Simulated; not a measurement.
# YbPb5: further runs on a relaxed guess

The task, for YbPb5: see whether it has a gap, which orbitals make up the states near it and how charge is shared, tighten the relaxation and compute its phonons.

Method: DFT PBE, scalar-relativistic, plane waves, PAW.

3 further runs of the same task are left out: 1 for a known fault of the program, 1 that didn't finish, 1 set aside as unsound or not needed.

### 1 The system as given

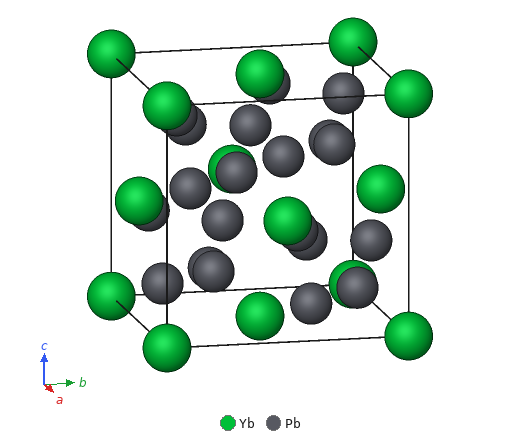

Start, viewed slightly off an axis; ytterbium green, lead dark grey. Atoms on the faces are drawn again on the opposite ones. The cell drawn here is the conventional one.

Structure file:

```
Yb Pb
1.0
     0.00000    4.63346    4.63346
     4.63346    0.00000    4.63346
     4.63346    4.63346    0.00000
Yb Pb
1 5
Direct
  0.00000 0.00000 0.00000
  0.12290 0.62570 0.62570
  0.62570 0.12290 0.62570
  0.25000 0.25000 0.25000
  0.62570 0.62570 0.12290
  0.62570 0.62570 0.62570
```

It is the end of an earlier relaxation with the same method, from a database cell with other species swapped in; it needn't be the stable form of this composition. At a tolerance of 0.05 Å it has space group F-43m (No. 216); it has 33.16 Å³/atom, an uncorrected energy of -0.04 eV/atom over the elements.

### 2 Static run: bands, density of states and charges

Contents of input.yaml:

```yaml
crystal:
  lattice:
    - [0.0, 4.6334564812, 4.6334564812]
    - [4.6334564812, 0.0, 4.6334564812]
    - [4.6334564812, 4.6334564812, 0.0]
  atoms:
    - { symbol: Yb, position: [0.0, 0.0, 0.0] }
    - { symbol: Pb, position: [0.1228996336, 0.6257001221, 0.6257001221] }
    - { symbol: Pb, position: [0.6257001221, 0.1228996336, 0.6257001221] }
    - { symbol: Pb, position: [0.25, 0.25, 0.25] }
    - { symbol: Pb, position: [0.6257001221, 0.6257001221, 0.1228996336] }
    - { symbol: Pb, position: [0.6257001221, 0.6257001221, 0.6257001221] }
basis:
  ecutwfc: 420
kpoints:
  mp_grid: { grid: [8, 8, 8] }
  band_path:
    path:
      - [[0.0, 0.0, 0.0], [-0.5, -0.5, 0.0], [-0.375, -0.375, 0.25]]
      - [[-0.375, 0.0, 0.375], [0.0, 0.0, 0.0], [0.0, 0.0, 0.5], [-0.5, -0.25, 0.25], [-0.5, -0.5, 0.0]]
    npoints: 14
hamiltonian:
  xc: pbe
scf:
  occupations: { method: gaussian, width: 0.1 }
  n_extra_bands: 15
output:
  forces: true
  stress: true
  eigenvalues: true
  populations: true
  dos: { projected: true, de: 0.02, nscf_kmesh: { grid: [10, 10, 10] } }
  bader: true
  write_density: true
  write_potential: true
  elf: true
  volumetric_format: npy
```

The run is started by

```sh
dft run input.yaml --threads 1 --pin off --max-ram 2560MiB --backend cpu --events-out ev --progress --plain --runs-dir out
```

What it wrote:

```text
Warning: RAYON_NUM_THREADS=1 ignored (pool sized by the plan → 1); use --threads N
Yb: projections on atomic orbitals take those of the free atom [Kr 4d10] 4f14 5s2 5p6 5d0 6s2, of charge +0.00 (hamiltonian.pseudopotentials.projection_atoms); the dataset's partial waves leave at most 1.5e-4 of an orbital's norm unspanned inside its sphere
scf.n_extra_bands = 15 over 47 filled bands (N_el = 94.0): the run solves 62 bands
Engine: dft, aarch64-unknown-linux-gnu
Pseudopotentials: kind: paw
Pseudopotential: Yb, paw, valence charge 24, recommended cutoff 420 eV (normal), Yb.paw
Pseudopotential: Pb, paw, valence charge 14, recommended cutoff 420 eV (normal), Pb.paw
Functional definition: PBE
  parameter kappa = 0.804
  parameter beta = 0.06672455060314922
  exchange = pbe_x(kappa = kappa, mu = beta*pi^2/3)
  correlation = pbe_c(beta = beta)
Crystal: 6 atoms, lattice volume = 198.951 Å³
Basis set: ecut = 420 eV, 3839 PW (Γ), exchange–correlation on 90×90×90 points (8 copies of the dense FFT grid, shifted against one another)
Bands: 62, of which v1, the nominal top of the filled ones, is band 47 counted from 1 (46 counted from 0)
Symmetry: 24 space group operations
Space group: F-43m (ITA 216), of the structure as read, at distance tolerance 5.8e-5 Å
k-points: 29 of 512 (time reversal used)
Non-local potential: Yb, projectors of the file, l = 0: 3, l = 1: 2, l = 2: 2, l = 3: 3
Non-local potential: Pb, projectors of the file, l = 0: 2, l = 1: 2, l = 2: 2, l = 3: 2
PAW form: soft (Blöchl's): semilocal exchange-correlation on the pseudo side does not see the compensation charge
PAW one-centre angular grid: Yb, 590 points (default); XC on 64 Gauss nodes
PAW one-centre angular grid: Pb, 590 points (default); XC on 64 Gauss nodes
Initial density: superposition of atomic densities (neutral atoms: chi_scale 0, normalization atom), corrected by the library's trained network
Initial wavefunctions: pseudopotential atomic-orbital guess
Functional: x = pbe(κ = 0.804, μ = 0.2195149727645171), c = pbe(β = 0.06672455060314922)
SCF iter   1: F=—  HF=-73327.368845 eV  |F-HF|=—  |Δ(HF+E_count)|=         —  Δρ=5.66e-3  dr2=8.12e-2  ethr=1.77e-3  ⟨swp⟩=7.2  Hψ=7884  notcnv=0  defer=45
preconditioner: auto → Kerker (q_TF=auto, 2.408 Å⁻¹)  [metal: Δε(μ)=0.085 eV  Ē_g=15.200 eV  σ=0.100 eV  W_gap=0.44  n_scr=58 (ndim 8)  ℏωp=25.3 eV  f_vac=0.000  D(μ)=3.37/eV (n_scr^D=14)]
SCF iter   2: F=—  HF=-73327.356488 eV  |F-HF|=—  |Δ(HF+E_count)|=   1.24e-2  Δρ=1.55e-3  dr2=1.05e-2  ethr=8.64e-5  ⟨swp⟩=2.0  Hψ=3453  notcnv=0  defer=55
SCF iter   3: F=—  HF=-73327.352357 eV  |F-HF|=—  |Δ(HF+E_count)|=   4.13e-3  Δρ=6.11e-4  dr2=2.29e-3  ethr=1.11e-5  ⟨swp⟩=2.0  Hψ=1761  notcnv=0  defer=55
SCF iter   4: F=—  HF=-73327.351900 eV  |F-HF|=—  |Δ(HF+E_count)|=   4.58e-4  Δρ=2.89e-4  dr2=1.46e-4  ethr=2.43e-6  ⟨swp⟩=2.0  Hψ=2410  notcnv=0  defer=55
SCF iter   5: F=—  HF=-73327.351993 eV  |F-HF|=—  |Δ(HF+E_count)|=   9.37e-5  Δρ=8.35e-5  dr2=3.11e-5  ethr=1.55e-7  ⟨swp⟩=2.3  Hψ=2824  notcnv=0  defer=55
SCF iter   6: F=—  HF=-73327.352092 eV  |F-HF|=—  |Δ(HF+E_count)|=   9.82e-5  Δρ=2.04e-5  dr2=1.79e-6  ethr=3.31e-8  ⟨swp⟩=2.0  Hψ=2670  notcnv=0  defer=55
SCF iter   7: F=—  HF=-73327.352091 eV  |F-HF|=—  |Δ(HF+E_count)|=   2.95e-7  Δρ=8.10e-6  dr2=2.10e-7  ethr=1.91e-9  ⟨swp⟩=2.0  Hψ=2923  notcnv=0  defer=55
SCF iter   8: F=-73327.352091 eV  HF=-73327.352091 eV  |F-HF|=1.94e-8  |Δ(HF+E_count)|=   1.90e-8  Δρ=3.58e-6  dr2=3.27e-8  ethr=1.06e-10  ⟨swp⟩=16.9  Hψ=17041  notcnv=0
SCF 1 converged in 8 iterations: F = -73327.352091 eV  dr2 = 3.27e-8
NSCF: frozen V_eff on 86 k-points
NSCF: frozen V_eff on 47 k-points
SCF converged after 8 iterations
Free energy (F): -73327.352091 eV
Harris-Foulkes:  -73327.352091 eV  (|F-HF|=1.94e-8)
Internal energy: -73327.334180 eV  (E = F + TS)
E sigma→0 (E₀):  -73327.343135 eV
Entropy (-TS):   -0.017912 eV (-2.985 meV/atom)
Fermi energy:    10.120810 eV
--- Per-component energies (eV) ---
  E_band       = -255.145542
  E_kinetic    = 1793.865709
  E_local      = -12061.425704  (includes V_loc(G=0)·N_el)
  E_nonlocal   = 2306.719852
  E_hartree    = 5067.228121
  E_xc         = -1263.846387
  E_vxc        = -861.559993  (∫ρ·V_xc dr)
  E_paw        = -59388.330562  (= ΣΔE_a)
  E_vpaw       = -1567.214333  (= ΣTr[D̂ρ^β])
  E_aug_tail   = 0.000265  (compensation charges beyond the density's cutoff)
  E_ewald      = -9781.545473
  E_smearing   = -0.017912  (= −TS)
  E_closure    = 0.000000  (closes the sum)
  Σ components = -73327.352091   (vs F -73327.352091, Δ=0.00e0)
--- Forces (eV/Å), atoms counted from 1 ---
  atom   1  Yb    -0.00000000    -0.00000000     0.00000000
  atom   2  Pb    -0.00532956     0.00532956     0.00532956
  atom   3  Pb     0.00532956    -0.00532956     0.00532956
  atom   4  Pb    -0.00000000     0.00000000    -0.00000000
  atom   5  Pb     0.00532956     0.00532956    -0.00532956
  atom   6  Pb    -0.00532956    -0.00532956    -0.00532956
  max |Σ_I F_I| component: 2.09e-16 eV/Å
--- Stress (GPa, compression-positive) ---
        0.005379      -0.000000      -0.000000
        0.000000       0.005379       0.000000
       -0.000000       0.000000       0.005379
  P = ⅓ Tr σ = 0.0054 GPa (0.054 kbar)
--- Band table (eV; the first three rows and the last of 29) ---
  k-point 0: bands = ["-41.6886", "-14.1080", "-14.1080", "-14.1080", "-7.1975", "-7.0463", "-7.0463", "-7.0463", "-7.0271", "-7.0271", "-6.9681", "-6.9681", "-6.9681", "-6.9678", "-6.9678", "-6.8153", "-6.8153", "-6.8153", "-6.6860", "-6.6860", "-6.6860", "-6.6653", "-6.6653", "-6.6385", "-6.6385", "-6.6385", "-6.4899", "-6.4899", "-6.4899", "-1.1183", "2.3563", "3.0771", "3.0771", "3.0771", "5.7616", "7.1298", "7.1298", "7.1298", "8.6631", "8.6631", "9.7967", "9.7967", "9.7967", "9.7972", "9.7972", "9.7972", "9.8091", "10.3828", "10.3828", "10.3828", "10.8073", "14.0872", "14.0872", "14.0872", "14.8023", "14.8023", "14.9644", "14.9644", "14.9644", "15.2730", "15.2730", "15.2730"]
  k-point 1: bands = ["-41.6886", "-14.1081", "-14.1080", "-14.1080", "-7.1837", "-7.0414", "-7.0386", "-7.0386", "-7.0167", "-7.0167", "-6.9696", "-6.9695", "-6.9695", "-6.9663", "-6.9663", "-6.8140", "-6.8097", "-6.8097", "-6.6894", "-6.6894", "-6.6861", "-6.6685", "-6.6685", "-6.6558", "-6.6397", "-6.6397", "-6.5081", "-6.5081", "-6.4899", "-1.0454", "2.2413", "2.7874", "3.0442", "3.0442", "6.0738", "7.2187", "7.2187", "7.4011", "8.6293", "8.6293", "9.7660", "9.7966", "9.7966", "9.7970", "9.7997", "9.7997", "9.8088", "9.9209", "10.5961", "10.5961", "11.5078", "13.6899", "13.6899", "14.1735", "14.5660", "14.5660", "14.6501", "14.9427", "14.9427", "15.0050", "15.5574", "15.5574"]
  k-point 2: bands = ["-41.6886", "-14.1082", "-14.1080", "-14.1080", "-7.1504", "-7.0299", "-7.0299", "-7.0237", "-6.9889", "-6.9889", "-6.9726", "-6.9710", "-6.9710", "-6.9494", "-6.9494", "-6.8110", "-6.7941", "-6.7941", "-6.7043", "-6.7029", "-6.7029", "-6.6863", "-6.6739", "-6.6739", "-6.6458", "-6.6458", "-6.5552", "-6.5552", "-6.4899", "-0.8330", "1.7282", "2.5053", "2.9695", "2.9695", "6.4962", "7.3745", "7.3745", "8.1479", "8.7263", "8.7263", "9.6862", "9.7968", "9.7968", "9.7977", "9.8027", "9.8027", "9.8090", "9.8772", "11.0173", "11.0173", "12.1790", "12.9128", "12.9128", "13.5287", "14.3651", "14.3651", "14.5571", "14.6789", "14.6789", "15.1096", "16.0930", "16.0930"]
  k-point 28: bands = ["-41.6886", "-14.1083", "-14.1082", "-14.1081", "-7.0106", "-6.9906", "-6.9886", "-6.9832", "-6.9830", "-6.9818", "-6.9703", "-6.9686", "-6.9596", "-6.8406", "-6.8335", "-6.8312", "-6.8045", "-6.7661", "-6.7604", "-6.7566", "-6.7477", "-6.7110", "-6.7083", "-6.6821", "-6.6784", "-6.6503", "-6.6488", "-6.6118", "-6.6093", "0.3483", "0.4610", "1.4469", "2.5216", "3.0725", "7.3487", "7.6270", "8.0558", "9.5728", "9.7189", "9.7613", "9.7877", "9.7961", "9.7975", "9.8042", "9.8985", "9.9142", "10.1804", "10.3274", "10.3565", "10.9742", "12.3869", "12.5107", "12.7948", "13.3162", "13.4250", "13.5901", "13.6892", "13.7785", "14.2578", "14.8940", "14.9492", "15.0134"]
--- Löwdin populations: 6 sites ---
  site symbol       q [e]
     0     Yb     23.8477
     1     Pb     14.0149
     2     Pb     14.0149
     3     Pb     13.8774
     4     Pb     14.0149
     5     Pb     14.0149
  spilling = 0.002288 (of n_electrons = 94.000000)
--- Bader charges: 6 sites ---
  site symbol  charge [e]  shift [e]
     0     Yb      1.1637     0.0000
     1     Pb     -0.2746     0.0000
     2     Pb     -0.2746     0.0000
     3     Pb     -0.0653     0.0000
     4     Pb     -0.2746     0.0000
     5     Pb     -0.2746     0.0000
  estimated error of the sums over rays = 1.8e-4 e
```

Wall time 3.1 min (1 thread of Arm Neoverse V1, shared host); peak memory 0.85 GiB.

Per atom:

| atom | Löwdin electrons | Bader charge (e) | Bader volume (Å³) |
| --- | --- | --- | --- |
| Yb1 | 23.85 | +1.16 | 25.4 |
| Pb2 | 14.01 | -0.27 | 33.8 |
| Pb3 | 14.01 | -0.27 | 33.8 |
| Pb4 | 13.88 | -0.07 | 38.3 |
| Pb5 | 14.01 | -0.27 | 33.8 |
| Pb6 | 14.01 | -0.27 | 33.8 |

The Löwdin counts miss 0.22 of the 94 electrons, which the atomic orbitals do not span, so they are no charges.

bands.tsv at the labelled points (eV, zero at the Fermi level; the bands nearest the Fermi level):

```
point  band 44  band 45  band 46  band 47  band 48  band 49  band 50  band 51
    Γ    -0.32    -0.32    -0.32    -0.31     0.26     0.26     0.26     0.69
    X    -0.32    -0.30     0.06     0.20     0.62     0.62     0.95     1.11
    U    -0.32    -0.32    -0.31    -0.09     0.59     1.10     1.25     1.65
    K    -0.32    -0.32    -0.31    -0.09     0.59     1.10     1.25     1.65
    Γ    -0.32    -0.32    -0.32    -0.31     0.26     0.26     0.26     0.69
    L    -0.32    -0.31    -0.31    -0.31     0.46     0.46     0.66     1.92
    W    -0.32    -0.22    -0.21     0.06     0.21     0.24     0.85     2.27
    X    -0.32    -0.30     0.06     0.20     0.62     0.62     0.95     1.11
```

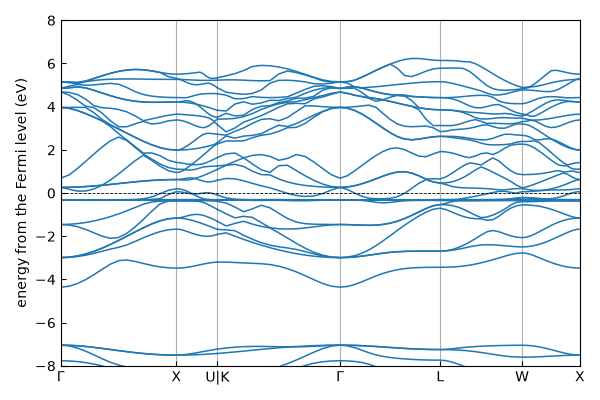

Bands along the path. Deeper bands lie below the window drawn.

Counts of states by energy window (eV from the Fermi level), total and by projection:

```
from  to  total  Yb 5d  Yb 4f  Pb 6s  Pb 6p
  -8  -7   4.57   0.14   0.00   3.89   0.49
  -7  -6   0.00   0.00   0.00   0.00   0.00
  -6  -5   0.00   0.00   0.00   0.00   0.00
  -5  -4   0.02   0.00   0.00   0.00   0.02
  -4  -3   1.84   0.02   0.00   0.11   1.50
  -3  -2   3.50   0.18   0.01   0.24   2.90
  -2  -1   3.48   0.23   0.03   0.35   2.71
  -1   0  17.22   0.44  13.84   0.33   2.42
   0   1   3.93   0.71   0.09   0.26   2.62
   1   2   3.97   0.83   0.02   0.31   2.32
   2   3   4.40   0.92   0.01   0.14   2.70
   3   4   6.45   2.52   0.00   0.22   2.71
```

The solved bands begin to run out at 4.9 eV, so nothing above is shown.

A further 63 or so states lie below the table's range.

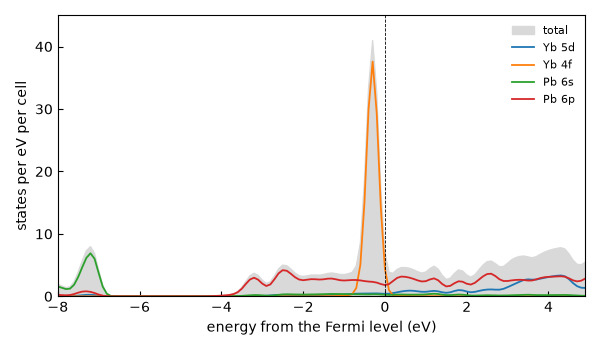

Total and projected density of states, smoothed over about 0.40 eV.

The maps below are laid out on this run's own conventional cell (a, b, c = 9.267, 9.267, 9.267 Å).

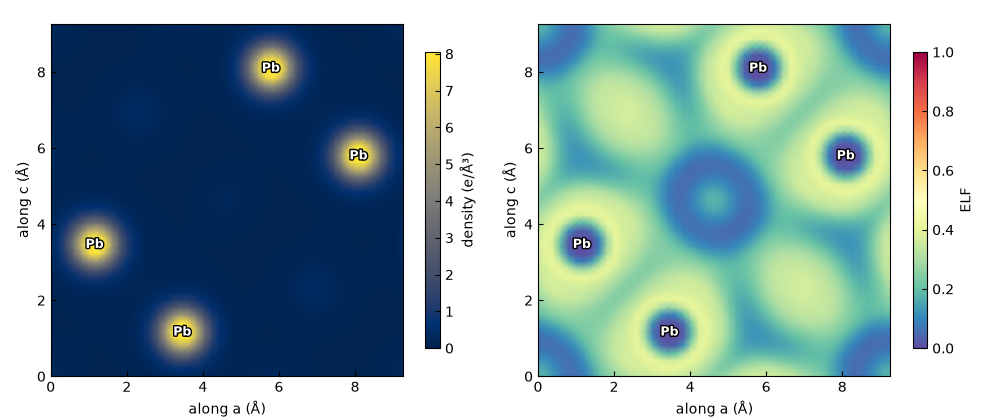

Density (left) and ELF (right) in a lattice plane of the grid's cell (edges 9.27 and 9.27 Å, at 0.126 of the third edge), which holds Pb. Only atoms in the plane are labelled; the density scale stops at 8.05 e/Å³. Both are smooth fields of the valence electrons: close to the nuclei they are not physical.

### 3 A stricter relaxation, on the response runs' mesh and smearing

Contents of input.yaml:

```yaml
crystal:
  lattice:
    - [0.0, 4.6334564812, 4.6334564812]
    - [4.6334564812, 0.0, 4.6334564812]
    - [4.6334564812, 4.6334564812, 0.0]
  atoms:
    - { symbol: Yb, position: [0.0, 0.0, 0.0] }
    - { symbol: Pb, position: [0.1228996336, 0.6257001221, 0.6257001221] }
    - { symbol: Pb, position: [0.6257001221, 0.1228996336, 0.6257001221] }
    - { symbol: Pb, position: [0.25, 0.25, 0.25] }
    - { symbol: Pb, position: [0.6257001221, 0.6257001221, 0.1228996336] }
    - { symbol: Pb, position: [0.6257001221, 0.6257001221, 0.6257001221] }
basis:
  ecutwfc: 420
kpoints:
  mp_grid: { grid: [8, 8, 8] }
hamiltonian:
  xc: pbe
scf:
  occupations: { method: fermi_dirac, width: 0.15 }
output:
  forces: true
  stress: true
  eigenvalues: true
relax:
  adjacent_minimum: "off"
  f_tol: 0.001
  max_steps: 60
  cell: { stress_tol: 0.01 }
```

The run is started by

```sh
dft run input.yaml --threads 1 --pin off --max-ram 2560MiB --backend cpu --events-out ev --progress --plain --runs-dir out
```

What it wrote, shortened:

```text
Warning: RAYON_NUM_THREADS=1 ignored (pool sized by the plan → 1); use --threads N
band count auto-derived: 58 (N_el = 94.0; filled up to band 47; 57 by the electrons, moments and atoms)
[...]
[... 4 set-up lines as earlier in the session ...]
[...]
Crystal: 6 atoms, lattice volume = 198.951 Å³
Basis set: ecut = 420 eV, 3839 PW (Γ), exchange–correlation on 90×90×90 points (8 copies of the dense FFT grid, shifted against one another)
Bands: 58, of which v1, the nominal top of the filled ones, is band 47 counted from 1 (46 counted from 0)
[... 2 set-up lines as earlier in the session ...]
k-points: 29 of 512 (time reversal used)
[...]
--- Band table (eV; the first three rows and the last of 29) ---
[...]
--- Relaxed structure (3 steps of the walk, 3 accepted, 1 SCFs on fresh bases) ---
  F+E_penalty+E_count = -73327.52122092 eV   max|allowed force component| = 2.041e-4 eV/Å   (the final SCF, on the basis selected at the relaxed cell)
  cell:  # Å, volume = 199.3177 Å³
    - [4.2673740775500554e-34, 4.636304389239384, 4.636304389239384]
    - [4.636304389239384, 1.11461263219591e-33, 4.636304389239384]
    - [4.636304389239384, 4.636304389239384, 1.936241372500324e-33]
  atoms:
    - { symbol: Yb, position: [4.577180469420528e-18, 4.627879223505804e-18, 4.631779127666212e-18] }
    - { symbol: Pb, position: [0.12378463866732059, 0.6254051204442266, 0.6254051204442266] }
    - { symbol: Pb, position: [0.6254051204442266, 0.12378463866732059, 0.6254051204442266] }
    - { symbol: Pb, position: [0.24999999999999997, 0.24999999999999997, 0.24999999999999997] }
    - { symbol: Pb, position: [0.6254051204442266, 0.6254051204442266, 0.12378463866732059] }
    - { symbol: Pb, position: [0.6254051204442266, 0.6254051204442266, 0.6254051204442266] }
```

Run time: 2.6 min. Hardware: 1 thread of Arm Neoverse V1, shared host; peak memory 0.58 GiB.

Step by step:

```
step  energy from step 1 (eV/cell)  largest force component (eV/Å)  pressure (GPa)  volume (Å³)
   1                        0.0000                          0.0278            0.08       198.95
   2                       -0.0004                          0.0093           -0.01       199.36
   3                       -0.0005                          0.0002            0.00       199.32
   4                       -0.0005                          0.0002            0.00       199.32
```

Step 1 is the start. Step 4 repeats the geometry before it on a plane-wave basis chosen anew for that cell, so its energy need not be comparable with the rows above.

Lengths and angles in the start's conventional setting:

|  | before | after | change |
| --- | --- | --- | --- |
| a (Å) | 9.267 | 9.273 | +0.1 % |
| b (Å) | 9.267 | 9.273 | +0.1 % |
| c (Å) | 9.267 | 9.273 | +0.1 % |
| volume (Å³/atom) | 33.16 | 33.22 | +0.2 % |
| shortest distance (Å) | 3.258 | 3.268 | +0.3 % |
| space group (0.01 Å) | F-43m | F-43m | same |

Forces and stress were held to the start's 24 operations: a distortion of lower symmetry was not tested.

(Part 1 of 2 ends here.)
